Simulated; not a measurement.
# CH₅B (triplet): trial inputs and their diagnosis at distance B1–H4 along a hydrogen transfer = 1.482 Å

2 inputs are run for CH₅B (triplet) as typed; the log has to tell whether the result can be used and what must change.

Program: an electronic-structure code, Gaussian basis. Level of theory: the settings change from run to run. These are calculated values, not measurements.

### Step 1. The system

The geometry derives from fragments relaxed apart (PBE0/def2-TZVP) and kept rigid, so it is no stationary point. A hydrogen atom is moved between rigid fragments.

7 atoms, charge 0, spin multiplicity 3.

Atoms are counted from 1 here; the program's logs count them from 0.

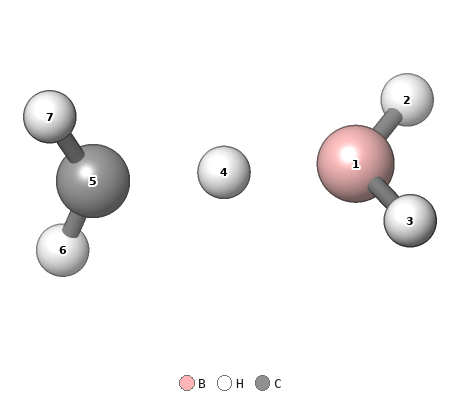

The structure; boron pink, hydrogen white, carbon grey; atoms are numbered from 1 in the order of the file.

### Step 2. Attempt 1

Contents of in.yaml:

```yaml
crystal:
  periodic: [false, false, false]
  atoms:
    - {symbol: B, position_ang: [-1.528599, 0.000000, 0.000000]}
    - {symbol: H, position_ang: [-2.125332, 1.033571, 0.000000]}
    - {symbol: H, position_ang: [-2.125332, -1.033571, 0.000000]}
    - {symbol: H, position_ang: [-0.046599, 0.000000, 0.000000]}
    - {symbol: C, position_ang: [1.427401, 0.000000, 0.000000]}
    - {symbol: H, position_ang: [1.841869, 0.000000, 0.996161]}
    - {symbol: H, position_ang: [1.841869, 0.000000, -0.996161]}
basis:
  gaussian: {orbitals: 6-31G}
magnetization: {spin_polarized: false, initial_magnetization: 2}
correlation: {method: bccd, electrons: valence}
scf: {lower_state_search: off}
symmetry: c1
output: {forces: true}
```

Command:

```console
$ dft run in.yaml --threads 1 --pin off --events-out ev --progress --plain --max-ram 2393MiB
```

The log of the run:

```text
Error: YAML parse error: error: line 16 column 1: unknown field `symmetry`, expected one of crystal, accuracy, basis, kpoints, hamiltonian, magnetization, projection, total_charge, correlation, batch, efield, external_charges, scf, relax, neb, saddle, md, ramp, phonons, dielectric, real_time, elastic, magnetic_configurations, gw, evaluate, workflow, output, checkpoint, execution
  --> <input>:16:1
   |
14 | correlation: {method: bccd, electrons: valence}
15 | scf: {lower_state_search: off}
16 | symmetry: c1
   | ^ unknown field `symmetry`, expected one of crystal, accuracy, basis, kpoints, hamiltonian, magnetization, projection, total_charge, correlation, batch, efield, external_charges, scf, relax, neb, saddle, md, ramp, phonons, dielectric, real_time, elastic, magnetic_configurations, gw, evaluate, workflow, output, checkpoint, execution
17 | output: {forces: true}
   |
```

Wall time 0.03 s (1 thread of Arm Neoverse V2, shared host).

**Diagnosis.** The run was refused. The input holds a key that the program doesn't read here. Fix: remove it or spell it as the reference does.

### Step 3. Attempt 2

Contents of in.yaml:

```yaml
crystal:
  periodic: [false, false, false]
  atoms:
    - {symbol: B, position_ang: [-1.528599, 0.000000, 0.000000]}
    - {symbol: H, position_ang: [-2.125332, 1.033571, 0.000000]}
    - {symbol: H, position_ang: [-2.125332, -1.033571, 0.000000]}
    - {symbol: H, position_ang: [-0.046599, 0.000000, 0.000000]}
    - {symbol: C, position_ang: [1.427401, 0.000000, 0.000000]}
    - {symbol: H, position_ang: [1.841869, 0.000000, 0.996161]}
    - {symbol: H, position_ang: [1.841869, 0.000000, -0.996161]}
basis:
  gaussian: {orbitals: "6-31G*", point_charges: [{charge: 1.00, position_ang: [6.367, 0.165, -0.569]}]}
magnetization: {spin_polarized: false, initial_magnetization: 2}
correlation: {active_space: {window: {electrons: 4, orbitals: 4}, states: [{multiplicity: 3, irrep: 12, weights: [1]}]}}
scf: {lower_state_search: off}
```

Same command.

The log of the run:

```text
Functional definition: HF
  name "HF"
  cite "Fock, Z. Phys. 61, 126 (1930) doi:10.1007/BF01340294"
  parent pbe
  exchange = exact_x
  correlation = 0
these checks for a lower state are left out or cut short: stability, starts, cluster_reference, orbital_swaps, neighbouring_geometries, increment
759 factors; integrals over basis functions are off by at most 2.1e-7 eV
mean field evaluation 1: about -1774.3299 eV, gradient 1.5e1 eV
mean field evaluation 2: about -1774.3310 eV, gradient 1.5e1 eV
mean field evaluation 4: about -1775.5845 eV, gradient 2.5e0 eV
mean field evaluation 8: about -1775.6506 eV, gradient 1.6e-1 eV
mean field -1775.65165165 eV, -65.2539946183 hartree, gradient 1.0e-6 eV, S^2 2.000000; 0 other end points of the search recorded, 0 dependent functions left out
reference -1775.65165165 eV, -65.2539946183 hartree; 9, 7 occupied and 31, 33 virtual orbitals, 759 factors
Error: the irrep 12 is not accepted for these orbitals, which take A, or 1 to 1
```

Run time: 0.24 s. Hardware: 1 thread of Arm Neoverse V2, shared host.

What is wrong: The run stopped with an error. The symmetry label isn't in the molecule's group. Cure: name an irrep that the log lists.

### Step 4. How the runs ended

| attempt | level | ended | cause | time |
| --- | --- | --- | --- | --- |
| 1 | BCCD on ROHF/6-31G | refused | the input holds a key that the program doesn't read here | 0.03 s |
| 2 | CASSCF(4,4)/6-31G* | stopped by an error | the symmetry label isn't in the molecule's group | 0.24 s |

1 refused, 1 stopped by an error.
